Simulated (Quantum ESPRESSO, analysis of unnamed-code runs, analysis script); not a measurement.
**V_F in ScF3 (R32): levels and formation energies (Quantum ESPRESSO)**

At which Fermi levels does V_F in ScF3 (R32) change its charge? Model: a cell of 48 host atoms with 1 F taken out.

Main program and level: Quantum ESPRESSO 7.5; Quantum ESPRESSO plane-wave DFT, PBEsol, GBRV 1.5 PBEsol potentials.

## Step 1: The structure

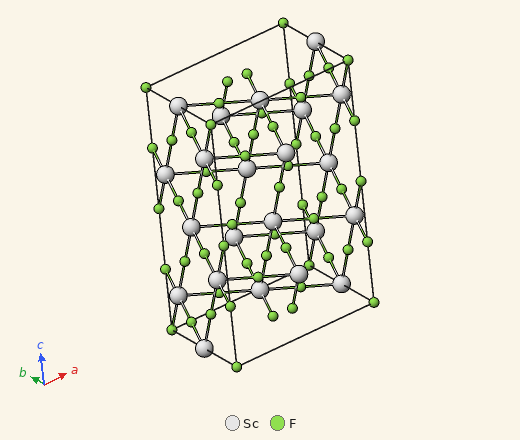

Start, viewed slightly off an axis; scandium white, fluorine green. Bonds to atoms that aren't drawn are left out. Some periodic images of atoms are drawn too.

The cell holds 47 atoms: 12 Sc and 35 F. Its edges and angles: a = 8.978 Å, b = 8.978 Å, c = 11.352 Å, α = 71.6°, β = 71.6°, γ = 66.4°. It derives from ScF3 (space group R32). Nearest the centre at fractional (0.500, 0.667, 0.333): Sc6 at 2.01 Å, Sc5 at 2.01 Å, F13 at 2.84 Å, F23 at 2.84 Å, F14 at 2.84 Å, F38 at 2.84 Å, F22 at 2.84 Å, F20 at 2.84 Å.

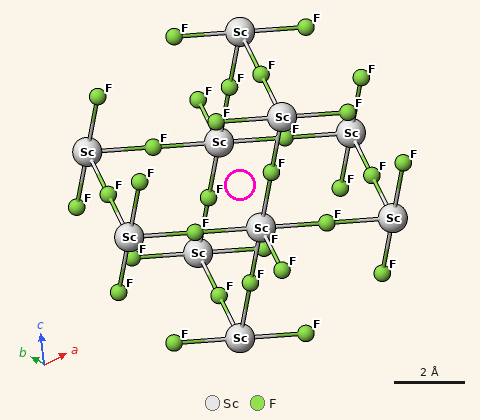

The atoms within 5 Å of the centre. A ring marks the centre wherever it is empty.

Coordinates:

```xyz
47
Lattice="-2.8381 4.9158 6.9558 5.6762 0.0000 6.9558 5.6762 9.8315 0.0000" Properties=species:S:1:pos:R:3 pbc="T T T"
Sc    0.0000    0.0000    0.0000
Sc    2.8381    1.6386    2.3186
Sc    5.6762    3.2772    4.6372
Sc    0.0000    3.2772    4.6372
Sc    2.8381    4.9158    6.9558
Sc    5.6762    6.5544    9.2743
F     1.4184    0.8205    1.1593
F     4.2565    2.4591    3.4779
F     7.0946    4.0977    5.7965
F     1.4184    4.0977    5.7965
F     4.2565    2.4591   10.4336
F     0.0014    4.9158    3.4779
F     2.8395    6.5544    5.7965
F     2.8395    3.2772    8.1150
F     0.0014    8.1930    8.1150
F     0.0014    4.9158   10.4336
F     2.8395    6.5544   12.7522
F     1.4184    2.4567    3.4779
F     4.2565    4.0953    5.7965
F     7.0946    5.7339    8.1150
F    -1.4198    4.0953    5.7965
F     1.4184    5.7339    8.1150
F     4.2565    7.3725   10.4336
Sc    2.8381    4.9158    0.0000
Sc    5.6762    6.5544    2.3186
Sc    8.5144    8.1930    4.6372
Sc    2.8381    8.1930    4.6372
Sc    5.6762    9.8315    6.9558
Sc    8.5144   11.4701    9.2743
F     4.2565    5.7363    1.1593
F     7.0946    7.3749    3.4779
F     9.9327    9.0134    5.7965
F     4.2565    9.0134    5.7965
F     7.0946   10.6520    8.1150
F     7.0946    7.3749   10.4336
F     2.8395    9.8315    3.4779
F     5.6776   11.4701    5.7965
F     5.6776    8.1930    8.1150
F     2.8395   13.1087    8.1150
F     2.8395    9.8315   10.4336
F     5.6776   11.4701   12.7522
F     4.2565    7.3725    3.4779
F     7.0946    9.0111    5.7965
F     9.9327   10.6497    8.1150
F     1.4184    9.0111    5.7965
F     4.2565   10.6497    8.1150
F     7.0946   12.2882   10.4336
```

Screening for the image-charge correction: ε∞ = 2.25, ε0 = (8.10, 8.10, 8.12) along x, y and z, from a response run on this crystal (DFPT, PBEsol, ph.x of Quantum ESPRESSO) at that run's own cell.

The cell's shortest repeat is 9.0 Å.

## Step 2: Quantum ESPRESSO: the charge states

Each charge needs its own total energy at its own relaxed structure. These runs start from structures relaxed at a lower cutoff in the same cell. A uniform background keeps charged cells neutral.

Method: Quantum ESPRESSO plane-wave DFT, PBEsol, GBRV 1.5 PBEsol potentials. One state in full; the table below says how the others differ.

pw.in

```
&CONTROL
  calculation = 'relax'
  prefix = 'pwscf'
  outdir = './tmp'
  pseudo_dir = './pseudo'
  tprnfor = .true.
  disk_io = 'low'
  nstep = 70
  forc_conv_thr = 0.00097
  etot_conv_thr = 0.0001
/
&SYSTEM
  ibrav = 0
  nat = 47
  ntyp = 2
  ecutwfc = 40
  ecutrho = 324
  nbnd = 192
  occupations = 'fixed'
  tot_charge = 1
  nosym = .true.
/
&ELECTRONS
  conv_thr = 5d-08
  electron_maxstep = 100
  mixing_beta = 0.5
/
&IONS
  ion_dynamics = 'bfgs'
/
ATOMIC_SPECIES
Sc    44.9559 sc_pbesol_v1.uspp.F.UPF
F     18.9984 f_pbesol_v1.4.uspp.F.UPF
CELL_PARAMETERS angstrom
  -2.8381235718    4.9157743059    6.9557547279
   5.6762471436    0.0000001000    6.9557547274
   5.6762471436    9.8315484118    0.0000000010
ATOMIC_POSITIONS crystal
Sc    -0.0012382970   -0.0000534016    0.0001599551
Sc    -0.0004189392    0.3336214176    0.1667984377
[... 2 atom lines left out ...]
Sc     0.4994612317    0.4809334575    0.2422195891
Sc     0.4999507153    0.8527830334    0.4247669850
[... 4 atom lines left out ...]
F      0.5009438709    0.9995804478   -0.0084870062
F      0.4994961966   -0.0261016076    0.2448113831
F      0.4999504795    0.3599041736    0.4221743997
F      0.4995947465    0.6665083826    0.0898388265
[... 4 atom lines left out ...]
F      0.2558239243    0.5946727899    0.2970119337
F      0.2566920980    0.9018488289    0.4505949906
[... 1 atom line left out ...]
F      0.7427718504    0.4317308446    0.2163494396
F      0.7435310329    0.7389632058    0.3699567426
[... 9 atom lines left out ...]
F      0.4984806863    0.3340921682    0.6754818475
[... 4 atom lines left out ...]
F      0.4998721891    0.6671908521    0.5771745606
[... 8 atom lines left out ...]
F      0.7486651536    0.7460306059    0.8754680334
K_POINTS crystal
1
0.25 0.25 0.25 1.0
```

pp_potential.in

```
&INPUTPP
  prefix = 'pwscf'
  outdir = './tmp'
  filplot = 'potential.dat'
  plot_num = 11
/
&PLOT
  nfile = 1
  filepp(1) = 'potential.dat'
  iflag = 3
  output_format = 6
  fileout = 'potential.cube'
/
```

Launch:

```sh
$ OMP_NUM_THREADS=1 mpirun -n 4 pw.x -in pw.in > pw.out
$ OMP_NUM_THREADS=1 mpirun -n 4 pp.x -in pp_potential.in > pp_potential.out
```

Output:

```text
[shortened: banners, details of potentials and solvers, and blank lines are left out]
     one sub-group per band group will be used
     scalapack distributed-memory algorithm (size of sub-group:  2*  2 procs)
     bravais-lattice index     =            0
     lattice parameter (alat)  =      16.9657  a.u.
     unit-cell volume          =    5239.0685 (a.u.)^3
     number of atoms/cell      =           47
     number of atomic types    =            2
     number of electrons       =       376.00
     number of Kohn-Sham states=          192
     kinetic-energy cutoff     =      40.0000  Ry
     charge density cutoff     =     324.0000  Ry
     scf convergence threshold =      5.0E-08
     mixing beta               =       0.5000
     number of iterations used =            8  plain     mixing
     energy convergence thresh.=      1.0E-04
     force convergence thresh. =      9.7E-04
     Exchange-correlation= SLA  PW   PSX  PSC
                           (   1   4  10   8   0   0   0)
     nstep                     =           70
     crystal axes: (cart. coord. in units of alat)
               a(1) = (  -0.316124   0.547543   0.774766 )
               a(2) = (   0.632248   0.000000   0.774766 )
               a(3) = (   0.632248   1.095086   0.000000 )
     PseudoPot. # 1 for Sc read from file:
     sc_pbesol_v1.uspp.F.UPF
     Pseudo is Ultrasoft + core correction, Zval = 11.0
[...]
PseudoPot. # 2 for F  read from file:
     f_pbesol_v1.4.uspp.F.UPF
     Pseudo is Ultrasoft, Zval =  7.0
     atomic species   valence    mass     pseudopotential
     Sc               11.00    44.95590     Sc( 1.00)
     F                 7.00    18.99840     F ( 1.00)
[...]
Total force =     0.004508     Total SCF correction =     0.000030
[...]
number of scf cycles    =  11
     number of bfgs steps    =  10
     energy             old  =   -2837.2904052274 Ry
     energy             new  =   -2837.2904498675 Ry
     CASE: energy            _new < energy            _old
     new trust radius        =       0.0093752318 bohr
[...]
ATOMIC_POSITIONS (crystal)
Sc              -0.0017451436        0.0008635996        0.0004952119
[...]
Self-consistent Calculation
     iteration #  1     ecut=    40.00 Ry     beta= 0.50
     total energy              =   -2837.29048482 Ry
     estimated scf accuracy    <       0.00002721 Ry
     iteration #  2     ecut=    40.00 Ry     beta= 0.50
[...]
total energy              =   -2837.29048642 Ry
     estimated scf accuracy    <          3.3E-09 Ry
     iteration #  6     ecut=    40.00 Ry     beta= 0.50
[...]
k = 0.0989 0.1712 0.2420 ( 22353 PWs)   bands (ev):
   -46.6201 -46.6199 -46.2567 -46.2564 -46.1732 -46.1568 -46.1535 -46.1092
[...]
highest occupied, lowest unoccupied level (ev):    -0.3320    5.8624
!    total energy              =   -2837.29048642 Ry
     estimated scf accuracy    <          4.1E-10 Ry
[...]
convergence has been achieved in   6 iterations
     Forces acting on atoms (cartesian axes, Ry/au):
     atom    1 type  1   force =    -0.00047297   -0.00010928   -0.00005931
[...]
Total force =     0.003885     Total SCF correction =     0.000060
[...]
bfgs converged in  12 scf cycles and  11 bfgs steps
[...]
End of BFGS Geometry Optimization
     Final energy             =   -2837.2904864173 Ry
[...]
ATOMIC_POSITIONS (crystal)
Sc              -0.0017451436        0.0008635996        0.0004952119
[...]
JOB DONE.
```

Wall time 12 min (4 MPI ranks of Arm Neoverse V1, shared host); peak memory 2.3 GiB; 46 min of CPU time.

The runs, on 4 MPI ranks of Arm Neoverse V1, shared host:

```
charge  moment held (μB)                k-points   occupations        outcome  force calls  largest force component (eV/Å)     time
    −1           no spin  one point at (¼, ¼, ¼)  0.01 eV wide  not converged            -                               -  9.9 min
    +1           no spin  one point at (¼, ¼, ¼)         fixed      converged           12                           0.021   12 min
     0                 1  one point at (¼, ¼, ¼)         fixed      converged            2                           0.020  4.4 min
```

## Step 3: Corrections and levels

A charged cell interacts with its periodic copies and the background. The energy of a point charge, screened by the host's static dielectric constant, removes the leading part. The potential at far atoms (Gaussian weight of 0.7 Å), less the host's and less the model's, gives a shift, which enters times the charge.

The host is the defect-free supercell at the same k-points; band edges come from the unit cell, dense mesh. Chemical potentials: F (F2 molecule) and Sc (hcp), in the same program.

Quantum ESPRESSO, by state, in eV:

```
charge  moment (μB)  energy over the host, electrons at the valence top  point-charge term  shift at far sites  its spread  correction
    +1            0                                             658.546              0.273              -0.038       0.125       0.234
     0            1                                             664.457              0.000              -0.089       0.017       0.000
```

Potentials at atomic sites for charge +1, some of the atoms:

```
atom  distance from the model charge, at the starting site (Å)  potential less the host's (eV)  point-charge model (eV)
 Sc5                                                     2.226                          -0.554                   -0.281
 F12                                                     2.591                          -0.173                   -0.180
 F23                                                     2.698                          -0.169                   -0.162
 F38                                                     2.766                          -0.129                   -0.118
 F10                                                     4.123                          -0.928                    0.014
  F9                                                     4.130                           0.018                    0.010
 Sc2                                                     4.470                           0.033                    0.050
Sc29                                                     4.517                          -0.083                    0.092
 F21                                                     4.871                           0.037                    0.089
 F46                                                     4.894                           0.108                    0.106
 F40                                                     4.908                           0.089                    0.041
 F15                                                     4.912                           0.081                    0.031
  F7                                                     5.590                           0.133                    0.095
 F31                                                     5.668                           0.191                    0.129
Sc25                                                     6.018                           0.125                    0.120
 F36                                                     6.266                          -0.003                    0.126
```

Levels between the charges obtained, the lowest state of each, in eV from the valence top:

```
 level  corrected  uncorrected
(+1/0)      5.676        5.910
```

Limit set by the element alone; other compounds of these elements are not counted. Chemical potentials from the elements' reference states: F 0.00 eV, Sc -15.95 eV. Formation energy by charge state (F-rich; gap 6.28 eV):

```
charge  at valence top (eV)  at conduction bottom (eV)  correction included (eV)
    +1                 0.89                       7.17                      0.23
     0                 6.57                       6.57                      0.00
```

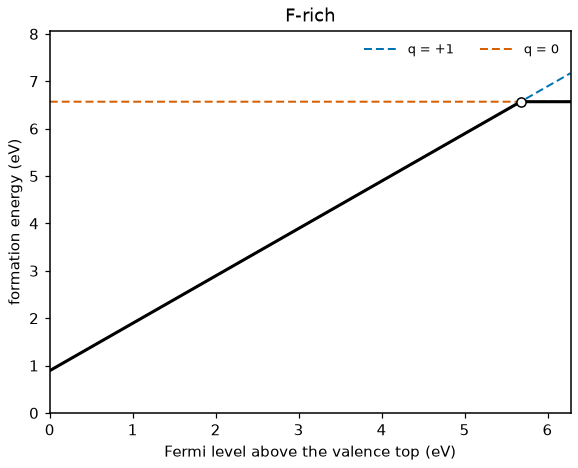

Formation energy against Fermi level; the thick line follows the lowest charge state and circles mark the transition levels.

Limit set by the element alone; other compounds of these elements are not counted. Chemical potentials from the elements' reference states: Sc 0.00 eV, F -5.32 eV. Formation energy by charge state (Sc-rich; gap 6.28 eV):

```
charge  at valence top (eV)  at conduction bottom (eV)  correction included (eV)
    +1                -4.42                       1.85                      0.23
     0                 1.25                       1.25                      0.00
```

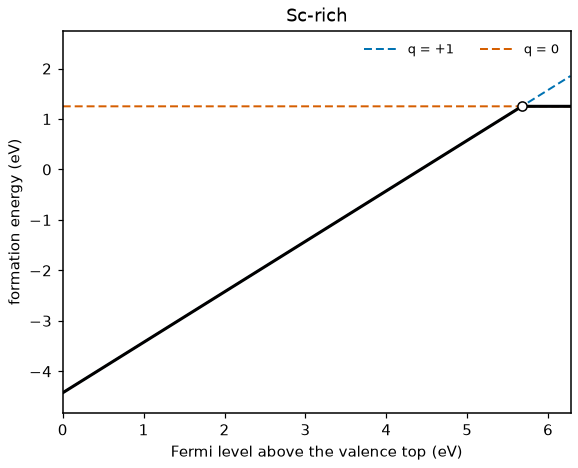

Formation energy against Fermi level; the thick line follows the lowest charge state and circles mark the transition levels.

## Step 4: Outcome

| Item | Value |
| --- | --- |
| gap of the host | 6.28 eV |
| level (plus 1/0) | 5.68 eV above the valence top |
| formation energy at charge plus 1, Fermi level at the valence top, the exchanged atoms from their elements | 0.89 eV |
| formation energy at charge 0, Fermi level at the valence top, the exchanged atoms from their elements | 6.57 eV |

With Quantum ESPRESSO, V_F has (+1/0) at 5.68 eV above the valence top, in a gap of 6.28 eV (charges 0 to +1 were run). The largest correction, 0.234 eV at charge +1, is 0.273 eV from the point charge and -0.038 eV from the shift. Runs at charge −1 gave no result, so steps to that charge are missing. The potential shift scatters over the far sites; times the charge that is up to 0.12 eV, a measure of how far the corrections hold. Under Sc-rich conditions the lowest formation energy of the charges run is negative for Fermi levels from 0.00 to 4.42 eV. The elemental reference is the F2 molecule, taken at 0 K, with no correction of the binding and no zero-point energy. Keep in mind: one k-point off the zone centre stands for the whole zone; periodic copies of the defect are only 9.0 Å apart; PBEsol makes the gap too small and tends to spread out bound carriers.

[Logs are printed without paths, hosts, clocks, repeated set-up lines and the standing remarks that a program may print on its own settings, such as how far it seeks lower states.]

[Hosts, paths, dates, database ids (printed as entryN), source tags and the programs' standing remarks are cut or masked in the printed files.]

[Where a table of states has a column of steps, it counts the stored structures, which are thinned; the runs took as many ionic steps or more.]

[For some hosts the program warned that the k-mesh of the response run may be too coarse for force constants and the static dielectric constant; such warnings are not shown here.]
